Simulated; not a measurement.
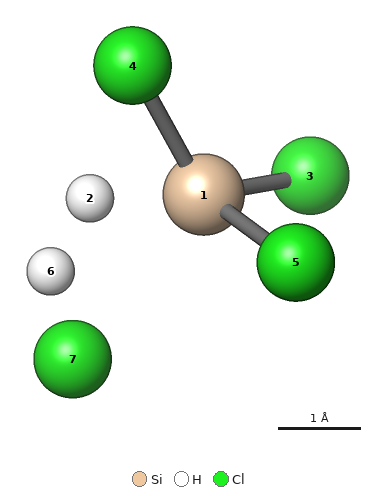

Fig. 1: The structure as given in the input (ball-and-stick view, seen at a tilt; atoms are numbered from 1 in the order of the input). Bond lengths as drawn: Cl–Si 2.01 to 2.02 Å.

Geometry relaxation, with input and output: SiH$_{2}$Cl$_{4}$

System: SiH$_{2}$Cl$_{4}$.
Method: RKS PBE0-D4/def2-SVP.

The input holds or restrains some coordinates. Figures and captions count atoms from 1; the log counts them from 0 in places.

**Log**
```
Functional definition: PBE0
  name "PBE0"
  cite "Adamo & Barone, J. Chem. Phys. 110, 6158 (1999) doi:10.1063/1.478522"
  cite "Perdew, Burke & Ernzerhof, Phys. Rev. Lett. 77, 3865 (1996) doi:10.1103/PhysRevLett.77.3865"
  parent pbe
  parameter a = 0.25
  parameter kappa = 0.804
  parameter beta = 0.06672455060314922
  exchange = (1 - a)*pbe_x(kappa = kappa, mu = beta*pi^2/3) + a*exact_x
  correlation = pbe_c(beta = beta)
972 factors; integrals over basis functions are off by at most 2.5e-4 eV
mean field evaluation 1: about -57963.6172 eV, gradient 1.9e1 eV
mean field evaluation 2: about -57962.4754 eV, gradient 2.8e1 eV
mean field evaluation 4: about -57964.6266 eV, gradient 6.9e-1 eV
mean field evaluation 8: about -57964.6288 eV, gradient 8.6e-3 eV
mean field -57964.62877197 eV, -2130.1608175334 hartree, gradient 4.7e-5 eV, S^2 0.000000; 0 other end points of the search recorded, 0 dependent functions left out
the calculation of the forces begins
reference -57964.62879376 eV, -2130.1608183343 hartree; 42, 42 occupied and 58, 58 virtual orbitals, 972 factors
relax step   1: F+E_penalty+E_count = -57964.91331148 eV  Δ(F+E_penalty+E_count) = +0.000e0 eV  max|allowed force component| = 8.019e-1 eV/Å  Δτ_max = 0.0000 Å  (24 SCF iters, accepted)
  distance Si 0 - Cl 6 held at 2.608163 Å   reaction = +1.2767e0 eV/Å
  distance H 1 - H 5 held at 1.073842 Å   reaction = +1.3503e0 eV/Å
  distance Si 0 - H 1 held at 1.928640 Å   reaction = +8.1219e-1 eV/Å
  distance H 5 - Cl 6 held at 1.681026 Å   reaction = +3.7798e-1 eV/Å
these checks for a lower state are left out or cut short: starts, cluster_reference, orbital_swaps, neighbouring_geometries, increment
972 factors; integrals over basis functions are off by at most 4.2e-4 eV
mean field evaluation 16: about -57964.8508 eV, gradient 2.0e-1 eV
mean field -57964.85140663 eV, -2130.1689992064 hartree, gradient 8.7e-6 eV, S^2 0.000000; 0 other end points of the search recorded, 0 dependent functions left out
the calculation of the forces begins
reference -57964.85142814 eV, -2130.1689999966 hartree; 42, 42 occupied and 58, 58 virtual orbitals, 972 factors
relax step   2: F+E_penalty+E_count = -57965.12821635 eV  Δ(F+E_penalty+E_count) = -2.149e-1 eV  max|allowed force component| = 1.671e-1 eV/Å  Δτ_max = 0.2168 Å  (28 SCF iters, accepted)
  distance Si 0 - Cl 6 held at 2.608163 Å   reaction = +1.1793e0 eV/Å
  distance H 1 - H 5 held at 1.073842 Å   reaction = +1.5826e0 eV/Å
  distance Si 0 - H 1 held at 1.928640 Å   reaction = +4.9427e-1 eV/Å
  distance H 5 - Cl 6 held at 1.681026 Å   reaction = +2.6853e-1 eV/Å
these checks for a lower state are left out or cut short: starts, cluster_reference, orbital_swaps, neighbouring_geometries, increment
972 factors; integrals over basis functions are off by at most 4.6e-4 eV
mean field -57964.86124486 eV, -2130.1693607544 hartree, gradient 8.4e-5 eV, S^2 0.000000; 0 other end points of the search recorded, 0 dependent functions left out
the calculation of the forces begins
reference -57964.86126630 eV, -2130.1693615424 hartree; 42, 42 occupied and 58, 58 virtual orbitals, 972 factors
relax step   3: F+E_penalty+E_count = -57965.13588627 eV  Δ(F+E_penalty+E_count) = -7.670e-3 eV  max|allowed force component| = 1.238e-1 eV/Å  Δτ_max = 0.0506 Å  (24 SCF iters, accepted)
  distance Si 0 - Cl 6 held at 2.608163 Å   reaction = +1.2249e0 eV/Å
  distance H 1 - H 5 held at 1.073842 Å   reaction = +1.6555e0 eV/Å
  distance Si 0 - H 1 held at 1.928640 Å   reaction = +6.1353e-1 eV/Å
  distance H 5 - Cl 6 held at 1.681026 Å   reaction = +1.6447e-1 eV/Å
these checks for a lower state are left out or cut short: starts, cluster_reference, orbital_swaps, neighbouring_geometries, increment
972 factors; integrals over basis functions are off by at most 4.6e-4 eV
mean field evaluation 32: about -57964.8639 eV, gradient 1.5e-5 eV
mean field -57964.86394973 eV, -2130.1694601565 hartree, gradient 1.5e-5 eV, S^2 0.000000; 0 other end points of the search recorded, 0 dependent functions left out
the calculation of the forces begins
reference -57964.86397117 eV, -2130.1694609446 hartree; 42, 42 occupied and 58, 58 virtual orbitals, 972 factors
relax step   4: F+E_penalty+E_count = -57965.13836540 eV  Δ(F+E_penalty+E_count) = -2.479e-3 eV  max|allowed force component| = 2.770e-2 eV/Å  Δτ_max = 0.0161 Å  (25 SCF iters, accepted)
  distance Si 0 - Cl 6 held at 2.608163 Å   reaction = +1.2029e0 eV/Å
  distance H 1 - H 5 held at 1.073842 Å   reaction = +1.6441e0 eV/Å
  distance Si 0 - H 1 held at 1.928640 Å   reaction = +6.4595e-1 eV/Å
  distance H 5 - Cl 6 held at 1.681026 Å   reaction = +1.7674e-1 eV/Å
these checks for a lower state are left out or cut short: starts, cluster_reference, orbital_swaps, neighbouring_geometries, increment
972 factors; integrals over basis functions are off by at most 4.6e-4 eV
mean field -57964.86526269 eV, -2130.1695084071 hartree, gradient 9.0e-5 eV, S^2 0.000000; 0 other end points of the search recorded, 0 dependent functions left out
the calculation of the forces begins
reference -57964.86528415 eV, -2130.1695091958 hartree; 42, 42 occupied and 58, 58 virtual orbitals, 972 factors
relax step   5: F+E_penalty+E_count = -57965.13967421 eV  Δ(F+E_penalty+E_count) = -1.309e-3 eV  max|allowed force component| = 4.330e-2 eV/Å  Δτ_max = 0.0247 Å  (23 SCF iters, accepted)
  distance Si 0 - Cl 6 held at 2.608163 Å   reaction = +1.2039e0 eV/Å
  distance H 1 - H 5 held at 1.073842 Å   reaction = +1.6436e0 eV/Å
  distance Si 0 - H 1 held at 1.928640 Å   reaction = +6.4960e-1 eV/Å
  distance H 5 - Cl 6 held at 1.681026 Å   reaction = +1.7469e-1 eV/Å
these checks for a lower state are left out or cut short: starts, cluster_reference, orbital_swaps, neighbouring_geometries, increment
972 factors; integrals over basis functions are off by at most 4.5e-4 eV
mean field -57964.86812902 eV, -2130.1696137427 hartree, gradient 8.9e-5 eV, S^2 0.000000; 0 other end points of the search recorded, 0 dependent functions left out
the calculation of the forces begins
reference -57964.86815056 eV, -2130.1696145342 hartree; 42, 42 occupied and 58, 58 virtual orbitals, 972 factors
relax step   6: F+E_penalty+E_count = -57965.14308998 eV  Δ(F+E_penalty+E_count) = -3.416e-3 eV  max|allowed force component| = 1.855e-2 eV/Å  Δτ_max = 0.0795 Å  (23 SCF iters, accepted)
  distance Si 0 - Cl 6 held at 2.608163 Å   reaction = +1.2579e0 eV/Å
  distance H 1 - H 5 held at 1.073842 Å   reaction = +1.6509e0 eV/Å
  distance Si 0 - H 1 held at 1.928640 Å   reaction = +6.1023e-1 eV/Å
  distance H 5 - Cl 6 held at 1.681026 Å   reaction = +1.4502e-1 eV/Å
these checks for a lower state are left out or cut short: starts, cluster_reference, orbital_swaps, neighbouring_geometries, increment
972 factors; integrals over basis functions are off by at most 4.5e-4 eV
mean field -57964.86884850 eV, -2130.1696401832 hartree, gradient 8.9e-5 eV, S^2 0.000000; 0 other end points of the search recorded, 0 dependent functions left out
the calculation of the forces begins
reference -57964.86886999 eV, -2130.1696409730 hartree; 42, 42 occupied and 58, 58 virtual orbitals, 972 factors
relax step   7: F+E_penalty+E_count = -57965.14354245 eV  Δ(F+E_penalty+E_count) = -4.525e-4 eV  max|allowed force component| = 2.565e-2 eV/Å  Δτ_max = 0.0696 Å  (23 SCF iters, accepted)
  distance Si 0 - Cl 6 held at 2.608163 Å   reaction = +1.2650e0 eV/Å
  distance H 1 - H 5 held at 1.073842 Å   reaction = +1.6615e0 eV/Å
  distance Si 0 - H 1 held at 1.928640 Å   reaction = +5.9662e-1 eV/Å
  distance H 5 - Cl 6 held at 1.681026 Å   reaction = +1.3264e-1 eV/Å
972 factors; integrals over basis functions are off by at most 4.5e-4 eV
mean field evaluation 64: about -57964.8688 eV, gradient 1.9e-5 eV
```

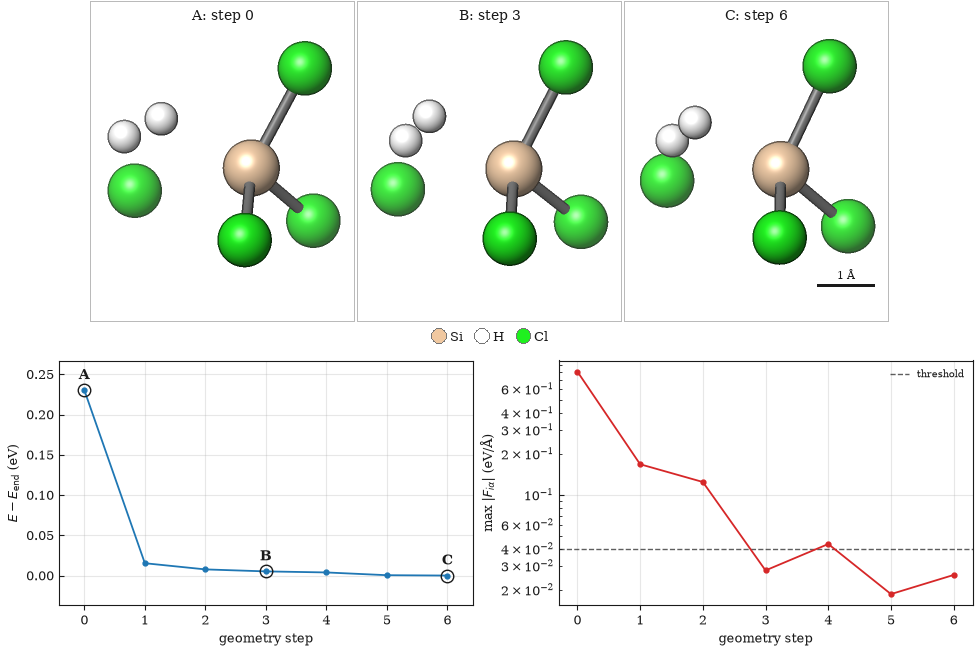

Fig. 2: Frames of the restrained relaxation (ball-and-stick view, seen at a tilt) above the curves, on which the letters mark them (the first geometry is step 0 here and step 1 in the log).

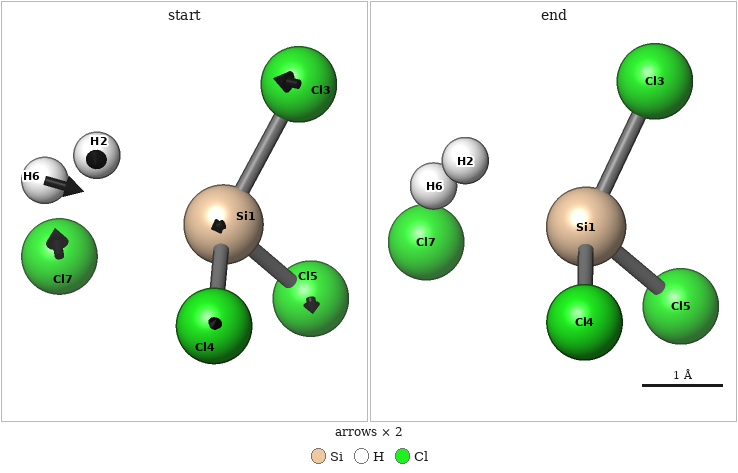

Fig. 3: Before (left) and after (right) the restrained relaxation, at one scale (ball-and-stick view, seen at a tilt). The black arrows give the displacements, magnified 2 times. Over 6 geometry steps the energy falls by 0.230 eV. The largest force component goes from 0.8 to 0.026 eV/Å. The atom that moves furthest after the best rigid fit is H6 (0.26 Å). By element the largest moves are H 0.26 Å, Cl 0.23 Å, Si 0.09 Å. Distances before and after: Si1–Cl4 2.006 → 2.038 Å, Si1–Cl5 2.021 → 2.048 Å, Si1–Cl3 2.021 → 2.038 Å. Among the angles that change: Cl4–Si1–Cl5 105.7° → 103.6°. (Atoms are counted from 1 in the order of the input.)

```
mean field -57964.86884850 eV, -2130.1696401832 hartree, gradient 8.9e-5 eV, S^2 0.000000; 1 other end points of the search recorded, 0 dependent functions left out
the calculation of the forces begins
reference -57964.86886999 eV, -2130.1696409730 hartree; 42, 42 occupied and 58, 58 virtual orbitals, 972 factors
Total energy: -57965.14356394 eV, -2130.1797357894 hartree
Atom 0 at    -0.487839    -0.089208    -0.106740 Å, force     1.383699     0.638686     0.276348 eV/Å
Atom 1 at     1.183983    -0.937653     0.345813 Å, force    -0.099122     1.872493    -0.196559 eV/Å
Atom 2 at    -0.384296    -1.187966    -1.820607 Å, force     0.002804     0.000067     0.023400 eV/Å
Atom 3 at    -1.174254    -0.981696     1.592431 Å, force    -0.001989    -0.014650     0.000114 eV/Å
Atom 4 at    -1.911582     1.325089    -0.515891 Å, force     0.025650     0.006758    -0.001462 eV/Å
Atom 5 at     1.455722     0.101003     0.323686 Å, force    -0.435101    -1.471277     0.036212 eV/Å
Atom 6 at     1.318167     1.770331     0.181308 Å, force    -0.875941    -1.032077    -0.138052 eV/Å
Dipole moment:    -0.024952    -0.325707     0.015272 e Å
```

**Trajectory as extended XYZ (Å, eV, eV/Å), 7 frames, from step=1 to step=7**
```
7
Properties=species:S:1:pos:R:3:forces:R:3 step=1 energy=-57964.91331
Si   -0.5482   -0.1506   -0.1456    2.2113   0.9849   0.4883
H     1.2226   -0.8249    0.2139    0.1631   0.9327   0.0195
Cl   -0.5559   -1.2857   -1.8173    0.1060  -0.3478  -0.2231
Cl   -1.1724   -0.9001    1.6077   -0.1644  -0.3765   0.4243
Cl   -1.8515    1.3240   -0.6053   -0.5361   0.3895  -0.1855
H     1.7095    0.1183    0.3765   -1.5297  -0.7745  -0.3665
Cl    1.1958    1.7189    0.3701   -0.2502  -0.8084  -0.1570
7
Properties=species:S:1:pos:R:3:forces:R:3 step=2 energy=-57965.12822
Si   -0.4770   -0.1004   -0.1205    1.1243   0.7812   0.3286
H     1.2423   -0.9164    0.1924   -0.2242   1.7385   0.1181
Cl   -0.4998   -1.2921   -1.7777    0.0970  -0.0276  -0.0259
Cl   -1.1524   -0.9266    1.6108    0.0775  -0.0065  -0.0097
Cl   -1.8703    1.3370   -0.6129    0.1671  -0.1321   0.0679
H     1.4976    0.1175    0.3307   -0.5316  -1.2582  -0.2354
Cl    1.2596    1.7809    0.3771   -0.7103  -1.0954  -0.2435
7
Properties=species:S:1:pos:R:3:forces:R:3 step=3 energy=-57965.13589
Si   -0.4878   -0.0916   -0.1209    1.3752   0.6395   0.3342
H     1.2151   -0.9326    0.2149   -0.1740   1.8841   0.0360
Cl   -0.4539   -1.2833   -1.7812   -0.0326   0.0552  -0.0049
Cl   -1.1218   -0.9319    1.6180   -0.0588   0.0137  -0.0097
Cl   -1.8673    1.3487   -0.6015    0.0393  -0.1238   0.0260
H     1.4521    0.1105    0.3098   -0.3819  -1.4382  -0.1206
Cl    1.2635    1.7801    0.3609   -0.7673  -1.0305  -0.2610
7
Properties=species:S:1:pos:R:3:forces:R:3 step=4 energy=-57965.13836
Si   -0.4836   -0.0906   -0.1169    1.3857   0.5683   0.3196
H     1.2183   -0.9338    0.2185   -0.2061   1.8785   0.0524
Cl   -0.4544   -1.2703   -1.7850    0.0081   0.0137  -0.0088
Cl   -1.1335   -0.9303    1.6167   -0.0134  -0.0053   0.0046
Cl   -1.8710    1.3339   -0.5962   -0.0243   0.0134   0.0107
H     1.4518    0.1099    0.3148   -0.3610  -1.4257  -0.1326
Cl    1.2723    1.7810    0.3483   -0.7889  -1.0429  -0.2458
7
Properties=species:S:1:pos:R:3:forces:R:3 step=5 energy=-57965.13967
Si   -0.4830   -0.0903   -0.1165    1.3905   0.5547   0.3107
H     1.2148   -0.9353    0.2344   -0.2014   1.8763   0.0325
Cl   -0.4483   -1.2581   -1.7929    0.0240   0.0132   0.0101
Cl   -1.1376   -0.9353    1.6135   -0.0104  -0.0107   0.0079
Cl   -1.8769    1.3296   -0.5857   -0.0374   0.0433   0.0047
H     1.4512    0.1085    0.3224   -0.3614  -1.4303  -0.1387
Cl    1.2796    1.7808    0.3248   -0.8040  -1.0466  -0.2272
7
Properties=species:S:1:pos:R:3:forces:R:3 step=6 energy=-57965.14309
Si   -0.4885   -0.0920   -0.1096    1.4054   0.6462   0.2917
H     1.1983   -0.9377    0.2897   -0.1369   1.8689  -0.0631
Cl   -0.4113   -1.2202   -1.8069   -0.0024  -0.0077  -0.0030
Cl   -1.1581   -0.9605    1.6058   -0.0065  -0.0058  -0.0088
Cl   -1.8935    1.3304   -0.5499   -0.0097  -0.0070   0.0122
H     1.4564    0.1041    0.3237   -0.4214  -1.4547  -0.0580
Cl    1.2966    1.7758    0.2473   -0.8286  -1.0398  -0.1709
7
Properties=species:S:1:pos:R:3:forces:R:3 step=7 energy=-57965.14354
Si   -0.4878   -0.0892   -0.1067    1.3837   0.6387   0.2763
H     1.1840   -0.9377    0.3458   -0.0991   1.8725  -0.1966
Cl   -0.3843   -1.1880   -1.8206    0.0028   0.0001   0.0234
Cl   -1.1743   -0.9817    1.5924   -0.0020  -0.0146   0.0001
Cl   -1.9116    1.3251   -0.5159    0.0256   0.0068  -0.0015
H     1.4557    0.1010    0.3237   -0.4351  -1.4713   0.0362
Cl    1.3182    1.7703    0.1813   -0.8759  -1.0321  -0.1381
```

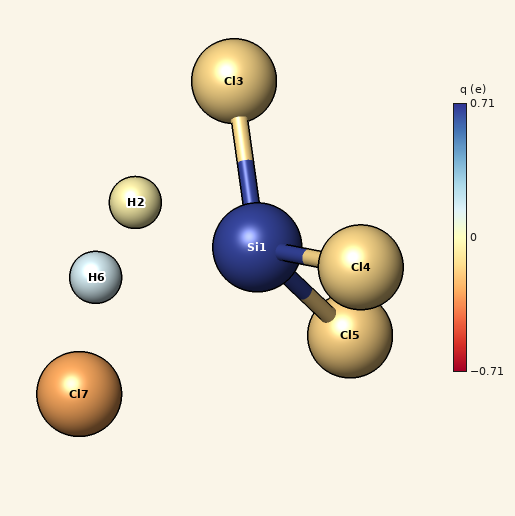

Fig. 4: Mulliken charges, as the colour of each atom (ball-and-stick view, seen at a tilt; atoms are numbered from 1 in the order of the input). By element: Si +0.67, H −0.05 to +0.16 and Cl −0.29 to −0.16 e.

This output came from the following input.

**Input file**
```yaml
crystal:
  periodic: [false, false, false]
  atoms:
    - {symbol: Si, position_ang: [-0.548200, -0.150600, -0.145600]}
    - {symbol: H, position_ang: [1.222600, -0.824900, 0.213900]}
    - {symbol: Cl, position_ang: [-0.555900, -1.285700, -1.817300]}
    - {symbol: Cl, position_ang: [-1.172400, -0.900100, 1.607700]}
    - {symbol: Cl, position_ang: [-1.851500, 1.324000, -0.605300]}
    - {symbol: H, position_ang: [1.709500, 0.118300, 0.376500]}
    - {symbol: Cl, position_ang: [1.195800, 1.718900, 0.370100]}
basis:
  gaussian: {orbitals: def2-SVP}
hamiltonian: {xc: pbe0, dispersion: d4}
relax: {f_tol: 0.04, max_steps: 150, escape_saddle: false, constraints: [{distance: [0, 6]}, {distance: [1, 5]}, {distance: [0, 1]}, {distance: [5, 6]}]}
```

Launched with:
```bash
dft run in.yaml --threads 4 --pin off --events-out ev --progress --plain --max-ram 9574MiB
```

**Results in brief**

| quantity | value |
| --- | --- |
| outcome | converged under the restraints of the input |
| total energy | −57965.1436 eV |
| mean-field energy | −57964.8689 eV |
| dispersion energy | −0.2747 eV |
| SCF solution under orbital rotations | stable |
| largest force (length of the vector) at the end, held atoms and coordinates included | 1.885 eV/Å |
| dipole moment | 1.57 D |
| hardware | 4 threads of Arm Neoverse V1, 23 GiB of memory available, shared host |
| wall time | 12 s (CPU time 42 s) |
| peak memory | 0.24 GiB |
